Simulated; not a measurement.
**Molecular dynamics, with input and output: C$_{2}$H$_{4}$NSn (part 1 of 2)**

C$_{2}$H$_{4}$NSn, multiplicity 2, SMILES [CH3][SnH][C]#N, computed with UKS BLYP-d4/def2-SVP.

The geometry comes from this level: PBE0-D4/def2-TZVP. Figures and captions count atoms from 1; the log counts them from 0 in places.

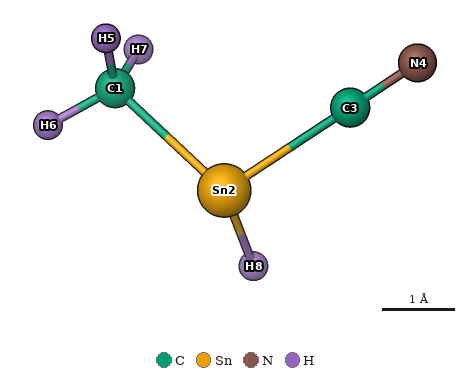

*The input geometry (ball-and-stick view, seen at a tilt; atoms are numbered from 1 in the order of the input). Sticks mark near contacts.*

Summary

- outcome: finished
- mean temperature over the second half: 397 K
- trajectory: 30 steps, 15 fs
- ensemble: nvt_nose_hoover
- temperature in the input: 700 K
- time step: 0.5 fs
- potential energy (last step): −9453.2864 eV
- mean-field energy (last step): −9452.9471 eV
- dispersion energy (last step): −0.3393 eV
- ⟨S²⟩ (last step): 0.751
- SCF solution under orbital rotations (last step): stable
- largest force (length of the vector) (last step): 2.033 eV/Å
- dipole moment (last step): 4.11 D
- hardware: 4 threads of Intel Xeon @ 2.80GHz, 23 GiB of memory available, shared host
- wall time: 30 s (CPU time 1.8 min)
- peak memory: 0.18 GiB

Remarks

So short a trajectory is not equilibrated. The mean temperature stays far from the 700 K of the thermostat over the second half: the run isn't equilibrated.

Input
```yaml
crystal:
  periodic: [false, false, false]
  atoms:
    - {symbol: C, position_ang: [-0.724996, 1.044685, -0.407000]}
    - {symbol: Sn, position_ang: [0.050529, -0.304050, 1.071328]}
    - {symbol: C, position_ang: [1.700629, -1.262940, 0.130695]}
    - {symbol: N, position_ang: [2.643478, -1.731165, -0.343004]}
    - {symbol: H, position_ang: [0.044790, 1.764526, -0.679099]}
    - {symbol: H, position_ang: [-1.596696, 1.563986, -0.012202]}
    - {symbol: H, position_ang: [-1.005552, 0.456591, -1.282204]}
    - {symbol: H, position_ang: [-1.020082, -1.588732, 1.465685]}
basis:
  gaussian: {orbitals: def2-SVP}
magnetization: {spin_polarized: true, initial_magnetization: 1}
hamiltonian: {xc: {name: BLYP}, dispersion: d4}
md: {timestep: 0.5 fs, n_steps: 30, ensemble: nvt_nose_hoover, temperature: 700, initial_velocities: maxwell_boltzmann, seed: 226}
```

Launch command:
```bash
dft run in.yaml --threads 4 --pin off --events-out ev --progress --plain --max-ram 10444MiB
```

The program's output
```
Functional definition: BLYP
  name "BLYP"
  cite "Becke, Phys. Rev. A 38, 3098 (1988) doi:10.1103/PhysRevA.38.3098"
  cite "Lee, Yang & Parr, Phys. Rev. B 37, 785 (1988) doi:10.1103/PhysRevB.37.785"
  parameter beta = 0.0042
  parameter a = 0.04918
  parameter b = 0.132
  parameter c = 0.2533
  parameter d = 0.349
  exchange = b88_x(beta = beta)
  correlation = lyp_c(a = a, b = b, c = c, d = d)
1011 factors; their error is unknown
mean field evaluation 1: about -9439.1228 eV, gradient 5.2e1 eV
mean field evaluation 2: about -9357.8548 eV, gradient 1.2e2 eV
mean field evaluation 4: about -9452.6842 eV, gradient 1.0e1 eV
mean field evaluation 8: about -9453.1924 eV, gradient 1.3e-1 eV
mean field evaluation 16: about -9453.1607 eV, gradient 4.6e-4 eV
mean field -9453.16074028 eV, -347.3972496228 hartree, gradient 1.0e-5 eV, S^2 0.750911; 0 other end points of the search recorded, 0 dependent functions left out
the calculation of the forces begins
reference -9453.16106968 eV, -347.3972617279 hartree; 23, 22 occupied and 65, 66 virtual orbitals, 1011 factors
md step     0: t =     0.00 fs  T =   700.0 K  F+E_penalty+E_count = -9453.50053551 eV  E_kin = 0.542892 eV  conserved = -9452.95764352 eV  (35 SCF iters)
these checks for a lower state are left out or cut short: starts, cluster_reference, orbital_swaps, neighbouring_geometries, increment
1011 factors; their error is unknown
mean field -9453.13592621 eV, -347.3963377225 hartree, gradient 1.4e-5 eV, S^2 0.750897; 0 other end points of the search recorded, 0 dependent functions left out
the calculation of the forces begins
reference -9453.13625549 eV, -347.3963498234 hartree; 23, 22 occupied and 65, 66 virtual orbitals, 1011 factors
md step     1: t =     0.50 fs  T =   668.5 K  F+E_penalty+E_count = -9453.47574224 eV  E_kin = 0.518485 eV  conserved = -9452.95725713 eV  (34 SCF iters, 3 dispersion substeps)
[... from here on the SCF iterations and repeated set-up lines of each step are left out, up to the last step ...]
md step     2: t =     1.00 fs  T =   628.1 K  F+E_penalty+E_count = -9453.44393832 eV  E_kin = 0.487137 eV  conserved = -9452.95680229 eV  (35 SCF iters, 3 dispersion substeps)
md step     3: t =     1.50 fs  T =   587.9 K  F+E_penalty+E_count = -9453.41235701 eV  E_kin = 0.455937 eV  conserved = -9452.95642461 eV  (35 SCF iters, 3 dispersion substeps)
md step     4: t =     2.00 fs  T =   555.4 K  F+E_penalty+E_count = -9453.38699125 eV  E_kin = 0.430746 eV  conserved = -9452.95625726 eV  (34 SCF iters, 3 dispersion substeps)
md step     5: t =     2.50 fs  T =   534.1 K  F+E_penalty+E_count = -9453.37056991 eV  E_kin = 0.414246 eV  conserved = -9452.95634721 eV  (34 SCF iters, 3 dispersion substeps)
md step     6: t =     3.00 fs  T =   522.5 K  F+E_penalty+E_count = -9453.36184112 eV  E_kin = 0.405254 eV  conserved = -9452.95662538 eV  (35 SCF iters, 3 dispersion substeps)
md step     7: t =     3.50 fs  T =   515.4 K  F+E_penalty+E_count = -9453.35659231 eV  E_kin = 0.399702 eV  conserved = -9452.95694909 eV  (35 SCF iters, 3 dispersion substeps)
md step     8: t =     4.00 fs  T =   506.3 K  F+E_penalty+E_count = -9453.34979358 eV  E_kin = 0.392695 eV  conserved = -9452.95718231 eV  (35 SCF iters, 3 dispersion substeps)
md step     9: t =     4.50 fs  T =   490.7 K  F+E_penalty+E_count = -9453.33769061 eV  E_kin = 0.380550 eV  conserved = -9452.95725381 eV  (35 SCF iters, 3 dispersion substeps)
md step    10: t =     5.00 fs  T =   466.7 K  F+E_penalty+E_count = -9453.31896014 eV  E_kin = 0.361943 eV  conserved = -9452.95716537 eV  (34 SCF iters, 3 dispersion substeps)
md step    11: t =     5.50 fs  T =   435.8 K  F+E_penalty+E_count = -9453.29475159 eV  E_kin = 0.337970 eV  conserved = -9452.95696799 eV  (34 SCF iters, 3 dispersion substeps)
md step    12: t =     6.00 fs  T =   401.6 K  F+E_penalty+E_count = -9453.26795658 eV  E_kin = 0.311457 eV  conserved = -9452.95672776 eV  (35 SCF iters, 3 dispersion substeps)
md step    13: t =     6.50 fs  T =   368.7 K  F+E_penalty+E_count = -9453.24219673 eV  E_kin = 0.285965 eV  conserved = -9452.95650432 eV  (35 SCF iters, 3 dispersion substeps)
md step    14: t =     7.00 fs  T =   341.5 K  F+E_penalty+E_count = -9453.22088844 eV  E_kin = 0.264869 eV  conserved = -9452.95633934 eV  (36 SCF iters, 3 dispersion substeps)
md step    15: t =     7.50 fs  T =   323.2 K  F+E_penalty+E_count = -9453.20657320 eV  E_kin = 0.250690 eV  conserved = -9452.95625430 eV  (35 SCF iters, 3 dispersion substeps)
md step    16: t =     8.00 fs  T =   315.6 K  F+E_penalty+E_count = -9453.20056256 eV  E_kin = 0.244737 eV  conserved = -9452.95625276 eV  (35 SCF iters, 3 dispersion substeps)
md step    17: t =     8.50 fs  T =   318.5 K  F+E_penalty+E_count = -9453.20286826 eV  E_kin = 0.247032 eV  conserved = -9452.95632508 eV  (35 SCF iters, 3 dispersion substeps)
md step    18: t =     9.00 fs  T =   330.7 K  F+E_penalty+E_count = -9453.21234754 eV  E_kin = 0.256454 eV  conserved = -9452.95645347 eV  (36 SCF iters, 3 dispersion substeps)
md step    19: t =     9.50 fs  T =   349.4 K  F+E_penalty+E_count = -9453.22698461 eV  E_kin = 0.271009 eV  conserved = -9452.95661602 eV  (36 SCF iters, 3 dispersion substeps)
md step    20: t =    10.00 fs  T =   371.6 K  F+E_penalty+E_count = -9453.24424719 eV  E_kin = 0.288194 eV  conserved = -9452.95678742 eV  (33 SCF iters, 3 dispersion substeps)
md step    21: t =    10.50 fs  T =   393.8 K  F+E_penalty+E_count = -9453.26150058 eV  E_kin = 0.305402 eV  conserved = -9452.95693753 eV  (35 SCF iters, 3 dispersion substeps)
md step    22: t =    11.00 fs  T =   413.1 K  F+E_penalty+E_count = -9453.27648835 eV  E_kin = 0.320413 eV  conserved = -9452.95703260 eV  (35 SCF iters, 3 dispersion substeps)
md step    23: t =    11.50 fs  T =   427.9 K  F+E_penalty+E_count = -9453.28784106 eV  E_kin = 0.331881 eV  conserved = -9452.95704805 eV  (36 SCF iters, 3 dispersion substeps)
md step    24: t =    12.00 fs  T =   438.0 K  F+E_penalty+E_count = -9453.29542094 eV  E_kin = 0.339660 eV  conserved = -9452.95698907 eV  (34 SCF iters, 3 dispersion substeps)
md step    25: t =    12.50 fs  T =   444.4 K  F+E_penalty+E_count = -9453.30018962 eV  E_kin = 0.344659 eV  conserved = -9452.95690789 eV  (35 SCF iters, 3 dispersion substeps)
md step    26: t =    13.00 fs  T =   448.8 K  F+E_penalty+E_count = -9453.30339854 eV  E_kin = 0.348050 eV  conserved = -9452.95688450 eV  (35 SCF iters, 3 dispersion substeps)
md step    27: t =    13.50 fs  T =   451.5 K  F+E_penalty+E_count = -9453.30539854 eV  E_kin = 0.350127 eV  conserved = -9452.95697252 eV  (35 SCF iters, 3 dispersion substeps)
md step    28: t =    14.00 fs  T =   450.8 K  F+E_penalty+E_count = -9453.30486872 eV  E_kin = 0.349595 eV  conserved = -9452.95714674 eV  (35 SCF iters, 3 dispersion substeps)
md step    29: t =    14.50 fs  T =   443.5 K  F+E_penalty+E_count = -9453.29920757 eV  E_kin = 0.343952 eV  conserved = -9452.95730582 eV  (34 SCF iters, 3 dispersion substeps)
these checks for a lower state are left out or cut short: starts, cluster_reference, orbital_swaps, neighbouring_geometries, increment
1011 factors; their error is unknown
mean field -9452.94672460 eV, -347.3893846916 hartree, gradient 1.9e-5 eV, S^2 0.751194; 0 other end points of the search recorded, 0 dependent functions left out
the calculation of the forces begins
reference -9452.94705053 eV, -347.3893966692 hartree; 23, 22 occupied and 65, 66 virtual orbitals, 1011 factors
1011 factors; their error is unknown
mean field evaluation 256: about -9438.6352 eV, gradient 5.2e1 eV
mean field -9452.94672460 eV, -347.3893846916 hartree, gradient 1.9e-5 eV, S^2 0.751194; 1 other end points of the search recorded, 0 dependent functions left out
the calculation of the forces begins
reference -9452.94705053 eV, -347.3893966692 hartree; 23, 22 occupied and 65, 66 virtual orbitals, 1011 factors
md step    30: t =    15.00 fs  T =   426.7 K  F+E_penalty+E_count = -9453.28603945 eV  E_kin = 0.330934 eV  conserved = -9452.95733437 eV  (34 SCF iters, 3 dispersion substeps)
```

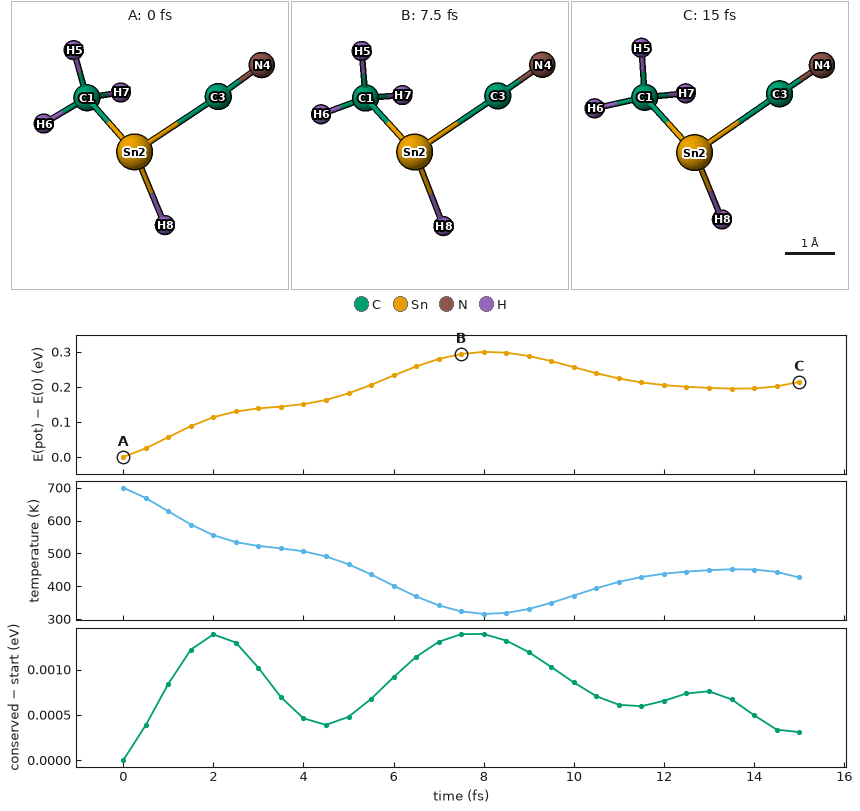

*Frames of the molecular dynamics (ball-and-stick, seen at a tilt) above the curves, on which the letters mark them.*

The trajectory kept here has 31 frames over 15 fs. The temperature starts at 700 K, ranges from 316 to 700 K and averages 397 K over the second half. The potential energy ends 0.214 eV above its first value. The conserved quantity stays within 0.0014 eV. After an unweighted best fit of the last frame on the first, the root-mean-square displacement is 0.17 Å.

```
Total energy: -9453.28636538 eV, -347.4018662600 hartree
Atom 0 at    -0.789702     1.078489    -0.460215 Å, force     1.512471     1.258386     0.401307 eV/Å
Atom 1 at     0.055452    -0.308697     1.089472 Å, force    -0.566888     0.536264    -0.144773 eV/Å
Atom 2 at     1.671739    -1.262590     0.013898 Å, force    -1.583356     0.752404     0.701797 eV/Å
Atom 3 at     2.681611    -1.733403    -0.307879 Å, force     1.720312    -0.826717    -0.699791 eV/Å
Atom 4 at     0.117376     1.639358    -0.784149 Å, force    -0.090862     0.065544     0.063706 eV/Å
Atom 5 at    -1.557206     1.868097    -0.243451 Å, force    -0.013019    -0.966075    -0.002899 eV/Å
Atom 6 at    -0.922809     0.350145    -1.253809 Å, force    -0.886612    -0.361650    -0.548918 eV/Å
Atom 7 at    -1.209314    -1.489873     1.174532 Å, force    -0.092048    -0.458156     0.229572 eV/Å
Dipole moment:    -0.630042     0.511148     0.271946 e Å
```

Trajectory as extended XYZ (Å, eV, eV/Å), 25 of the 31 frames kept, from step=0 to step=30
```
8
Properties=species:S:1:pos:R:3:forces:R:3 step=0 time_fs=0.0 energy=-9453.50054 temperature=700.0
C    -0.7250    1.0447   -0.4070   -0.0905   0.1267  -0.1422
Sn    0.0505   -0.3040    1.0713    0.1515   0.1212   0.7158
C     1.7006   -1.2629    0.1307   -1.7335   0.8063   0.8159
N     2.6435   -1.7312   -0.3430    2.1424  -1.0600  -1.0708
H     0.0448    1.7645   -0.6791    0.3956   0.3731  -0.1429
H    -1.5967    1.5640   -0.0122   -0.4491   0.2740   0.2014
H    -1.0056    0.4566   -1.2822   -0.1391  -0.3099  -0.4484
H    -1.0201   -1.5887    1.4657   -0.2772  -0.3314   0.0712
8
Properties=species:S:1:pos:R:3:forces:R:3 step=1 time_fs=0.5 energy=-9453.47574 temperature=668.5
C    -0.7268    1.0450   -0.4079   -0.1285   0.2767   0.2280
Sn    0.0510   -0.3041    1.0717    0.0409   0.0420   0.7094
C     1.7014   -1.2637    0.1259   -2.3595   1.1217   1.1190
N     2.6421   -1.7299   -0.3404    2.7369  -1.3546  -1.3571
H     0.0574    1.7482   -0.6688    0.4247   0.4781  -0.2155
H    -1.6078    1.5700   -0.0380   -0.3441   0.2962   0.2817
H    -1.0133    0.4633   -1.2700   -0.1614  -0.5805  -0.8301
H    -1.0367   -1.5878    1.4537   -0.2091  -0.2797   0.0647
8
Properties=species:S:1:pos:R:3:forces:R:3 step=2 time_fs=1.0 energy=-9453.44394 temperature=628.1
C    -0.7287    1.0453   -0.4087   -0.1729   0.4668   0.5452
Sn    0.0514   -0.3042    1.0721   -0.0815  -0.0416   0.7089
C     1.7018   -1.2643    0.1213   -2.8733   1.3797   1.3584
N     2.6413   -1.7289   -0.3380    3.2261  -1.5956  -1.5835
H     0.0711    1.7330   -0.6590    0.4014   0.5351  -0.2726
H    -1.6198    1.5767   -0.0630   -0.1935   0.2922   0.3416
H    -1.0215    0.4686   -1.2598   -0.1721  -0.8155  -1.1551
H    -1.0538   -1.5874    1.4418   -0.1342  -0.2211   0.0571
8
Properties=species:S:1:pos:R:3:forces:R:3 step=4 time_fs=2.0 energy=-9453.38699 temperature=555.4
C    -0.7325    1.0463   -0.4100   -0.2787   0.8232   0.8373
Sn    0.0524   -0.3043    1.0730   -0.3532  -0.2072   0.7233
C     1.7006   -1.2646    0.1131   -3.4205   1.6533   1.5857
N     2.6413   -1.7278   -0.3340    3.7479  -1.8491  -1.7984
H     0.1010    1.7064   -0.6415    0.1895   0.5117  -0.3444
H    -1.6446    1.5922   -0.1106    0.1926   0.2217   0.4209
H    -1.0390    0.4729   -1.2483   -0.1043  -1.0592  -1.4665
H    -1.0888   -1.5883    1.4184    0.0267  -0.0944   0.0421
8
Properties=species:S:1:pos:R:3:forces:R:3 step=5 time_fs=2.5 energy=-9453.37057 temperature=534.1
C    -0.7345    1.0470   -0.4104   -0.3418   0.9249   0.7640
Sn    0.0528   -0.3044    1.0734   -0.4978  -0.2827   0.7364
C     1.6990   -1.2642    0.1094   -3.4093   1.6476   1.5586
N     2.6422   -1.7276   -0.3325    3.7368  -1.8408  -1.7725
H     0.1169    1.6950   -0.6340    0.0154   0.4487  -0.3647
H    -1.6566    1.6008   -0.1330    0.3973   0.1674   0.4495
H    -1.0482    0.4714   -1.2477   -0.0086  -1.0338  -1.4073
H    -1.1063   -1.5891    1.4069    0.1079  -0.0312   0.0360
```
